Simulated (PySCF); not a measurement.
Energy and gradient calculation, with input and output: C2H7ClGe

C2H7ClGe, SMILES [CH3][GeH]([CH3])[Cl], computed with PBE0/def2-SVP, RKS (PySCF 2.14.0).

The geometry comes from this level: PBE0-D4/def2-TZVP. Figures and captions count atoms from 1; the log counts them from 0 in places.

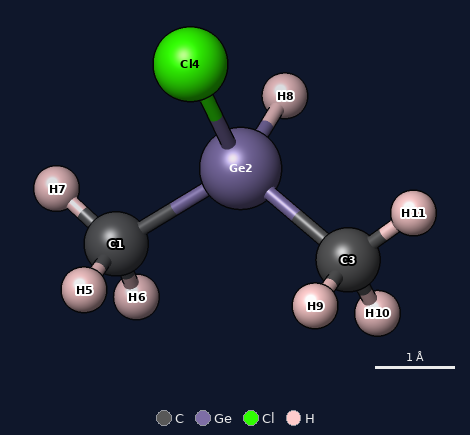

Figure 1. The input geometry (ball-and-stick view, seen at a tilt; atoms are numbered from 1 in the order of the input). Sticks mark near contacts.

Input file (calc.py):
```python
# [CH3][GeH]([CH3])[Cl]
from pyscf import gto, dft

mol = gto.M(
    atom='start.xyz',
    basis='def2-svp',
    max_memory=1860,
    charge=0,
    spin=0,
    verbose=4,
)

mf = dft.RKS(mol)
mf.xc = 'pbe0'
mf.conv_tol = 1e-10
mf.grids.level = 5
mf.kernel()
if not mf.converged:
    mf = mf.newton().run(mf.mo_coeff, mf.mo_occ)

etot = mf.e_tot
print(f'total energy: {etot:.8f} hartree')
grad = mf.nuc_grad_method().kernel()
mf.analyze()
```

File start.xyz:
```
11

C     -0.978700     1.330900    -0.154900
Ge    -0.433900    -0.532600    -0.095800
C      1.410800    -0.776200     0.461700
Cl    -0.577300    -1.289600    -2.127900
H     -0.308900     1.891100    -0.808200
H     -0.941300     1.764000     0.846800
H     -1.995800     1.413300    -0.537900
H     -1.406200    -1.393100     0.731700
H      2.072600    -0.207100    -0.192000
H      1.540800    -0.427600     1.488300
H      1.683300    -1.830100     0.408900
```

Run as:
```bash
OMP_NUM_THREADS=1 python calc.py
```

The program's output:
```
PySCF version 2.14.0

[INPUT] num. atoms = 11
[INPUT] num. electrons = 68
[INPUT] charge = 0
[INPUT] spin (= nelec alpha-beta = 2S) = 0
[INPUT] symmetry False subgroup None
[INPUT] Mole.unit = angstrom
[INPUT] Symbol           X                Y                Z      unit          X                Y                Z       unit  Magmom
[INPUT]  1 C     -0.978700000000   1.330900000000  -0.154900000000 AA   -1.849474958112   2.515036499184  -0.292718576695 Bohr   0.0
[INPUT]  2 Ge    -0.433900000000  -0.532600000000  -0.095800000000 AA   -0.819952165449  -1.006468133943  -0.181035762733 Bohr   0.0
[INPUT]  3 C      1.410800000000  -0.776200000000   0.461700000000 AA    2.666025616536  -1.466805417887   0.872486551712 Bohr   0.0
[INPUT]  4 Cl    -0.577300000000  -1.289600000000  -2.127900000000 AA   -1.090938891711  -2.436990810239  -4.021148220462 Bohr   0.0
[INPUT]  5 H     -0.308900000000   1.891100000000  -0.808200000000 AA   -0.583736399878   3.573661074165  -1.527276653873 Bohr   0.0
[INPUT]  6 H     -0.941300000000   1.764000000000   0.846800000000 AA   -1.778799201053   3.333476883733   1.600220082282 Bohr   0.0
[INPUT]  7 H     -1.995800000000   1.413300000000  -0.537900000000 AA   -3.771515399407   2.670749931848  -1.016483682404 Bohr   0.0
[INPUT]  8 H     -1.406200000000  -1.393100000000   0.731700000000 AA   -2.657332876363  -2.632577464132   1.382712605344 Bohr   0.0
[INPUT]  9 H      2.072600000000  -0.207100000000  -0.192000000000 AA    3.916646365774  -0.391362280397  -0.362827415916 Bohr   0.0
[INPUT] 10 H      1.540800000000  -0.427600000000   1.488300000000 AA    2.911690012730  -0.808046890864   2.812479391190 Bohr   0.0
[INPUT] 11 H      1.683300000000  -1.830100000000   0.408900000000 AA    3.180975985480  -3.458387780567   0.772709012335 Bohr   0.0

nuclear repulsion = 373.175552278988
number of shells = 53
number of NR pGTOs = 207
number of NR cGTOs = 113
basis = def2-svp
ecp = {}

******** <class 'pyscf.dft.rks.RKS'> ********
method = RKS
initial guess = minao
damping factor = 0
level_shift factor = 0
DIIS = <class 'pyscf.scf.diis.CDIIS'>
diis_start_cycle = 1
diis_space = 8
diis_damp = 0
SCF conv_tol = 1e-10
SCF conv_tol_grad = None
SCF max_cycles = 50
direct_scf = True
direct_scf_tol = 1e-13
XC library pyscf.dft.libxc version 7.0.0
    S. Lehtola, C. Steigemann, M. J.T. Oliveira, and M. A.L. Marques.,  SoftwareX 7, 1–5 (2018)
XC functionals = pbe0
radial grids:
    Treutler-Ahlrichs [JCP 102, 346 (1995); DOI:10.1063/1.469408] (M4) radial grids

becke partition: Becke, JCP 88, 2547 (1988); DOI:10.1063/1.454033
pruning grids: <function nwchem_prune>
grids dens level: 5
symmetrized grids: False
atomic radii adjust function: <function treutler_atomic_radii_adjust>
small_rho_cutoff = 0
Set gradient conv threshold to 1e-05
Initial guess from minao.
tot grids = 338520
init E= -2616.08990265068
  HOMO = -0.339251174670769  LUMO = -0.0192551735536872  gap/eV = 8.70753
cycle= 1 E= -2616.64823015705  delta_E= -0.558  |g|= 0.549  |ddm|= 3.12
  HOMO = -0.254453445141918  LUMO = 0.0261884388444491  gap/eV = 7.63665
cycle= 2 E= -2616.62981555992  delta_E= 0.0184  |g|= 0.646  |ddm|= 1.14
  HOMO = -0.293322226145878  LUMO = 0.0353845507282622  gap/eV = 8.94457
cycle= 3 E= -2616.70923453937  delta_E= -0.0794  |g|= 0.0273  |ddm|= 0.612
  HOMO = -0.299558933359024  LUMO = 0.0306517233786843  gap/eV = 8.98549
cycle= 4 E= -2616.70936921374  delta_E= -0.000135  |g|= 0.0113  |ddm|= 0.0413
  HOMO = -0.298286170313982  LUMO = 0.0318021437119076  gap/eV = 8.98216
cycle= 5 E= -2616.7093940337  delta_E= -2.48e-05  |g|= 0.00262  |ddm|= 0.0128
  HOMO = -0.298172206544772  LUMO = 0.0319363699664663  gap/eV = 8.98271
cycle= 6 E= -2616.70939595243  delta_E= -1.92e-06  |g|= 0.000469  |ddm|= 0.00343
  HOMO = -0.298226202827813  LUMO = 0.0319468829530614  gap/eV = 8.98447
cycle= 7 E= -2616.70939600817  delta_E= -5.57e-08  |g|= 0.000147  |ddm|= 0.00086
  HOMO = -0.298215327260076  LUMO = 0.0319371108256008  gap/eV = 8.98391
cycle= 8 E= -2616.70939601506  delta_E= -6.88e-09  |g|= 2.49e-05  |ddm|= 0.000233
  HOMO = -0.298215984850855  LUMO = 0.0319375422503483  gap/eV = 8.98394
cycle= 9 E= -2616.70939601524  delta_E= -1.83e-10  |g|= 3.04e-06  |ddm|= 3.79e-05
  HOMO = -0.298216218630952  LUMO = 0.0319374567545263  gap/eV = 8.98394
cycle= 10 E= -2616.70939601522  delta_E= 1.73e-11  |g|= 8.37e-07  |ddm|= 5.17e-06
  HOMO = -0.298216184724274  LUMO = 0.0319375262093899  gap/eV = 8.98394
```

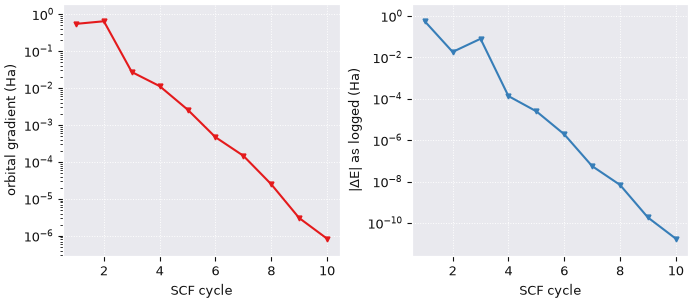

Figure 2. Convergence of the self-consistent field: orbital gradient and size of the energy change against the SCF cycle. The residual falls almost steadily, with no more than small rises.

```
Extra cycle  E= -2616.70939601522  delta_E=    0  |g|= 6.1e-07  |ddm|= 1.79e-06
converged SCF energy = -2616.70939601522
total energy: -2616.70939602 hartree

******** <class 'pyscf.grad.rks.Gradients'> for <class 'pyscf.dft.rks.RKS'> ********
unit = Eh/Bohr
grid_response = False
--------------- RKS gradients ---------------
         x                y                z
0 C    -0.0020203115     0.0057442104    -0.0009298007
1 Ge     0.0000221862    -0.0003330076    -0.0012333059
2 C     0.0059789994    -0.0013210962     0.0011294344
3 Cl     0.0001916413     0.0010861872     0.0029712483
4 H    -0.0035743289    -0.0031758260     0.0036098998
5 H    -0.0001076004    -0.0025276282    -0.0053436597
6 H     0.0056521377    -0.0005467542     0.0021866012
7 H     0.0001761071    -0.0000074920    -0.0007171518
8 H    -0.0037598624    -0.0030431340     0.0035770083
9 H    -0.0009154033    -0.0018004333    -0.0055714757
10 H    -0.0016404312     0.0059223218     0.0003167093
----------------------------------------------
**** SCF Summaries ****
Total Energy =                       -2616.709396015222410
Nuclear Repulsion Energy =             373.175552278988164
One-electron Energy =                -4380.782247327320874
Two-electron Energy =                 1390.897299033110585
Two-electron Coulomb Energy =         1511.203046721015880
DFT Exchange-Correlation Energy =     -120.305747687905281
HOMO-LUMO gap [eV] =                     8.983940074151423
**** MO energy ****
MO #1   energy= -399.070707007188  occ= 2
MO #2   energy= -101.647676586915  occ= 2
MO #3   energy= -49.9120251605636  occ= 2
MO #4   energy= -44.4071355279344  occ= 2
MO #5   energy= -44.4055750360431  occ= 2
MO #6   energy= -44.4053910843156  occ= 2
MO #7   energy= -10.2351911430113  occ= 2
MO #8   energy= -10.2351622014522  occ= 2
MO #9   energy= -9.49886712956072  occ= 2
MO #10  energy= -7.23802728486295  occ= 2
MO #11  energy= -7.23150449056406  occ= 2
MO #12  energy= -7.23148324927527  occ= 2
MO #13  energy= -6.29747753490256  occ= 2
MO #14  energy= -4.45778803301892  occ= 2
MO #15  energy= -4.45245098492962  occ= 2
MO #16  energy= -4.4519280625215   occ= 2
MO #17  energy= -1.25428420114004  occ= 2
MO #18  energy= -1.25095544270466  occ= 2
MO #19  energy= -1.25078741120229  occ= 2
MO #20  energy= -1.24690537682777  occ= 2
MO #21  energy= -1.24673760218292  occ= 2
MO #22  energy= -0.814275037528028 occ= 2
MO #23  energy= -0.730275195203923 occ= 2
MO #24  energy= -0.708196734399459 occ= 2
MO #25  energy= -0.526521286889912 occ= 2
MO #26  energy= -0.440813577976466 occ= 2
MO #27  energy= -0.436041724532031 occ= 2
MO #28  energy= -0.423879052068022 occ= 2
MO #29  energy= -0.420822960310814 occ= 2
MO #30  energy= -0.359115793175711 occ= 2
MO #31  energy= -0.352878173328599 occ= 2
MO #32  energy= -0.347051864224891 occ= 2
MO #33  energy= -0.299979708778298 occ= 2
MO #34  energy= -0.298216184724274 occ= 2
MO #35  energy= 0.0319375262093899 occ= 0
MO #36  energy= 0.058118547235178  occ= 0
MO #37  energy= 0.0719945177453383 occ= 0
MO #38  energy= 0.0861893440290467 occ= 0
MO #39  energy= 0.117029062584918  occ= 0
MO #40  energy= 0.122636324738531  occ= 0
MO #41  energy= 0.134612045284834  occ= 0
MO #42  energy= 0.140836446022954  occ= 0
MO #43  energy= 0.147731559187097  occ= 0
MO #44  energy= 0.158696245257095  occ= 0
MO #45  energy= 0.259634468853814  occ= 0
MO #46  energy= 0.319277187520093  occ= 0
MO #47  energy= 0.343186311559294  occ= 0
MO #48  energy= 0.344157059553339  occ= 0
MO #49  energy= 0.35379224329698   occ= 0
MO #50  energy= 0.379810187900534  occ= 0
MO #51  energy= 0.494138874152057  occ= 0
MO #52  energy= 0.49527442457818   occ= 0
MO #53  energy= 0.52608985556014   occ= 0
MO #54  energy= 0.560340424832623  occ= 0
MO #55  energy= 0.561767248837771  occ= 0
MO #56  energy= 0.563311506072927  occ= 0
MO #57  energy= 0.580478272208665  occ= 0
MO #58  energy= 0.597808712128618  occ= 0
MO #59  energy= 0.660589877185287  occ= 0
MO #60  energy= 0.672005824531877  occ= 0
MO #61  energy= 0.685149584629684  occ= 0
MO #62  energy= 0.688757286315541  occ= 0
MO #63  energy= 0.690962667823357  occ= 0
MO #64  energy= 0.705897644758077  occ= 0
MO #65  energy= 0.727653056747247  occ= 0
MO #66  energy= 0.791905273488072  occ= 0
MO #67  energy= 0.792086979108722  occ= 0
MO #68  energy= 0.842851777660846  occ= 0
MO #69  energy= 0.846029585460037  occ= 0
MO #70  energy= 0.885226685508036  occ= 0
MO #71  energy= 0.88755882253177   occ= 0
MO #72  energy= 0.91883559403349   occ= 0
MO #73  energy= 0.922882141980121  occ= 0
MO #74  energy= 0.978151419459357  occ= 0
MO #75  energy= 1.02371816403358   occ= 0
MO #76  energy= 1.03365061220821   occ= 0
MO #77  energy= 1.19335729472679   occ= 0
MO #78  energy= 1.25681200399592   occ= 0
MO #79  energy= 1.31050360028122   occ= 0
MO #80  energy= 1.33868226783367   occ= 0
MO #81  energy= 1.36529950898888   occ= 0
MO #82  energy= 1.53002772793086   occ= 0
MO #83  energy= 1.5300670211792    occ= 0
MO #84  energy= 1.61608621784703   occ= 0
MO #85  energy= 1.62435862918067   occ= 0
MO #86  energy= 1.72469347886525   occ= 0
MO #87  energy= 1.7566074545862    occ= 0
MO #88  energy= 1.7668982280379    occ= 0
MO #89  energy= 1.78880341575775   occ= 0
MO #90  energy= 1.80040796455121   occ= 0
MO #91  energy= 1.85128394587374   occ= 0
MO #92  energy= 1.8971481570205    occ= 0
MO #93  energy= 1.95298995496158   occ= 0
MO #94  energy= 1.98157774466809   occ= 0
MO #95  energy= 2.00767951380429   occ= 0
MO #96  energy= 2.0093357872299    occ= 0
MO #97  energy= 2.20150488367072   occ= 0
MO #98  energy= 2.22235159605379   occ= 0
MO #99  energy= 2.42028551391269   occ= 0
MO #100 energy= 2.43062977463031   occ= 0
MO #101 energy= 2.45304795497534   occ= 0
MO #102 energy= 2.46674392856865   occ= 0
MO #103 energy= 2.58008338390954   occ= 0
MO #104 energy= 2.58216949392024   occ= 0
MO #105 energy= 2.6095722156543    occ= 0
MO #106 energy= 2.61809602318202   occ= 0
MO #107 energy= 2.66376765383268   occ= 0
MO #108 energy= 2.75533161376904   occ= 0
MO #109 energy= 2.77317151686133   occ= 0
MO #110 energy= 2.9309605621939    occ= 0
MO #111 energy= 2.93409242427036   occ= 0
MO #112 energy= 2.9366217951674    occ= 0
MO #113 energy= 2.95593686353644   occ= 0
 ** Mulliken pop on meta-lowdin orthogonal AOs  **
 ** Mulliken pop  **
pop of  0 C 1s            1.99986
pop of  0 C 2s            1.05948
pop of  0 C 3s            0.00279
pop of  0 C 2px           1.13918
pop of  0 C 2py           1.17715
pop of  0 C 2pz           1.12490
pop of  0 C 3px           0.00249
pop of  0 C 3py           0.00196
pop of  0 C 3pz           0.00277
pop of  0 C 3dxy          0.00036
pop of  0 C 3dyz          0.00058
pop of  0 C 3dz^2         0.00093
pop of  0 C 3dxz          0.00081
pop of  0 C 3dx2-y2       0.00080
pop of  1 Ge 1s           2.00000
pop of  1 Ge 2s           1.99997
pop of  1 Ge 3s           1.99978
pop of  1 Ge 4s           1.12196
pop of  1 Ge 5s           0.00620
pop of  1 Ge 2px          1.99999
pop of  1 Ge 2py          1.99999
pop of  1 Ge 2pz          1.99999
pop of  1 Ge 3px          1.99992
pop of  1 Ge 3py          1.99991
pop of  1 Ge 3pz          1.99989
pop of  1 Ge 4px          0.77242
pop of  1 Ge 4py          0.74161
pop of  1 Ge 4pz          0.58999
pop of  1 Ge 5px          0.01059
pop of  1 Ge 5py          0.01064
pop of  1 Ge 5pz          0.00957
pop of  1 Ge 3dxy         1.99934
pop of  1 Ge 3dyz         1.99942
pop of  1 Ge 3dz^2        1.99932
pop of  1 Ge 3dxz         1.99939
pop of  1 Ge 3dx2-y2      1.99921
pop of  1 Ge 4dxy         0.00336
pop of  1 Ge 4dyz         0.00391
pop of  1 Ge 4dz^2        0.00450
pop of  1 Ge 4dxz         0.00461
pop of  1 Ge 4dx2-y2      0.00469
pop of  1 Ge 5dxy         0.00071
pop of  1 Ge 5dyz         0.00137
pop of  1 Ge 5dz^2        0.00155
pop of  1 Ge 5dxz         0.00177
pop of  1 Ge 5dx2-y2      0.00114
pop of  2 C 1s            1.99986
pop of  2 C 2s            1.05946
pop of  2 C 3s            0.00279
pop of  2 C 2px           1.17868
pop of  2 C 2py           1.13516
pop of  2 C 2pz           1.12745
pop of  2 C 3px           0.00212
pop of  2 C 3py           0.00257
pop of  2 C 3pz           0.00254
pop of  2 C 3dxy          0.00042
pop of  2 C 3dyz          0.00071
pop of  2 C 3dz^2         0.00105
pop of  2 C 3dxz          0.00044
pop of  2 C 3dx2-y2       0.00087
pop of  3 Cl 1s           2.00000
pop of  3 Cl 2s           1.99986
pop of  3 Cl 3s           1.87972
pop of  3 Cl 4s           0.00165
pop of  3 Cl 2px          1.99995
pop of  3 Cl 2py          1.99995
pop of  3 Cl 2pz          1.99993
pop of  3 Cl 3px          1.94546
pop of  3 Cl 3py          1.90019
pop of  3 Cl 3pz          1.59248
pop of  3 Cl 4px          0.00065
pop of  3 Cl 4py          0.00069
pop of  3 Cl 4pz          0.00078
pop of  3 Cl 3dxy         0.00023
pop of  3 Cl 3dyz         0.00268
pop of  3 Cl 3dz^2        0.00428
pop of  3 Cl 3dxz         0.00138
pop of  3 Cl 3dx2-y2      0.00025
pop of  4 H 1s            0.87047
pop of  4 H 2s            0.00797
pop of  4 H 2px           0.00038
pop of  4 H 2py           0.00046
pop of  4 H 2pz           0.00042
pop of  5 H 1s            0.87436
pop of  5 H 2s            0.00715
pop of  5 H 2px           0.00006
pop of  5 H 2py           0.00039
pop of  5 H 2pz           0.00087
pop of  6 H 1s            0.86679
pop of  6 H 2s            0.00809
pop of  6 H 2px           0.00092
pop of  6 H 2py           0.00016
pop of  6 H 2pz           0.00017
pop of  7 H 1s            1.07109
pop of  7 H 2s            0.00379
pop of  7 H 2px           0.00115
pop of  7 H 2py           0.00099
pop of  7 H 2pz           0.00069
pop of  8 H 1s            0.87048
pop of  8 H 2s            0.00797
pop of  8 H 2px           0.00058
pop of  8 H 2py           0.00028
pop of  8 H 2pz           0.00040
pop of  9 H 1s            0.87435
pop of  9 H 2s            0.00715
pop of  9 H 2px           0.00022
pop of  9 H 2py           0.00014
pop of  9 H 2pz           0.00096
pop of  10 H 1s           0.86675
pop of  10 H 2s           0.00809
pop of  10 H 2px          0.00024
pop of  10 H 2py          0.00098
pop of  10 H 2pz          0.00004
 ** Mulliken atomic charges  **
charge of    0C =     -0.51408
charge of    1Ge =      0.71328
charge of    2C =     -0.51409
charge of    3Cl =     -0.33012
charge of    4H =      0.12030
charge of    5H =      0.11718
charge of    6H =      0.12387
charge of    7H =     -0.07770
charge of    8H =      0.12028
charge of    9H =      0.11719
charge of   10H =      0.12390
Dipole moment(X, Y, Z, Debye):  0.65071,  1.37029,  2.16191
```

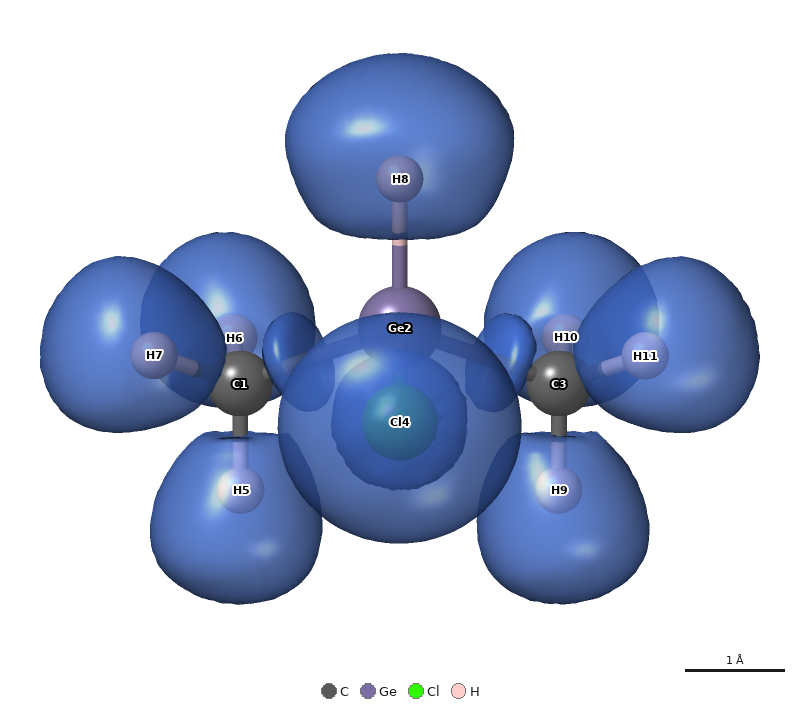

Figure 3. Isosurface of the electron localisation function at 0.8 (blue), seen from the side. Only the valence region is drawn (cores and ρ < 0.01 e/Å³ removed). Values along some short contacts: C–Ge (1.94 Å): the ELF peaks at about 0.95 in the valence shell of C, 0.7 Å from its nucleus, and is about 0.70 at the midpoint. Ge–Cl (2.17 Å): the ELF peaks at about 0.85 in the valence shell of Cl, 0.8 Å from its nucleus, and is about 0.65 at the midpoint.

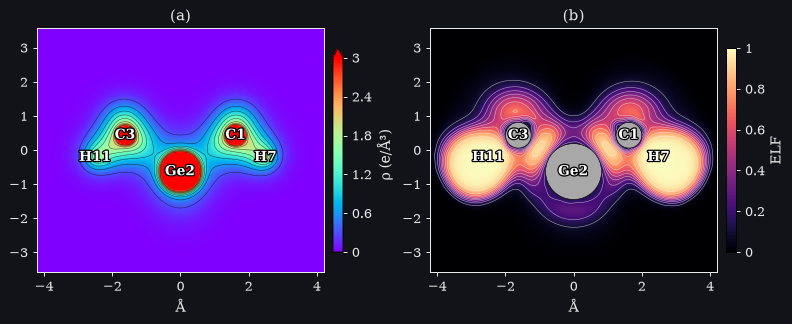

Figure 4. (a) total electron density; (b) electron localisation function on the plane of atoms Ge2, C1 and H7. Grey discs, where drawn, cover atomic cores. C–Ge (1.94 Å): ρ at the midpoint is about 0.9 e/Å³; the ELF peaks at about 0.95 in the valence shell of C, 0.7 Å from its nucleus, and is about 0.70 at the midpoint.

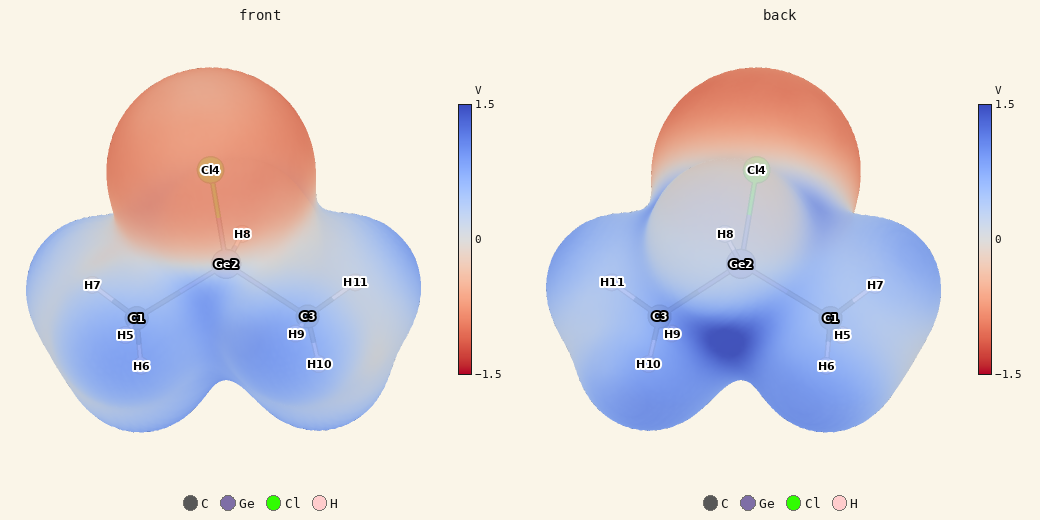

Figure 5. The molecular electrostatic potential painted on the density surface at 0.002 e/bohr³, seen at a tilt and from behind; red is negative and blue positive. A positive charge is drawn to the negative regions and a negative charge to the positive ones. Its dipole moment is 2.64 D.

Results in brief:

- outcome: converged
- total energy: −2616.709396 hartree
- basis functions: 113
- largest force: 0.320 eV/Å
- HOMO: −8.11 eV
- LUMO: 0.87 eV
- dipole moment: 2.64 D
- hardware: 1 thread of Intel Xeon @ 2.50GHz (Skylake/Cascade Lake), 16 GiB of memory available, shared host
- wall time: 71 s
- peak memory: 1.1 GiB
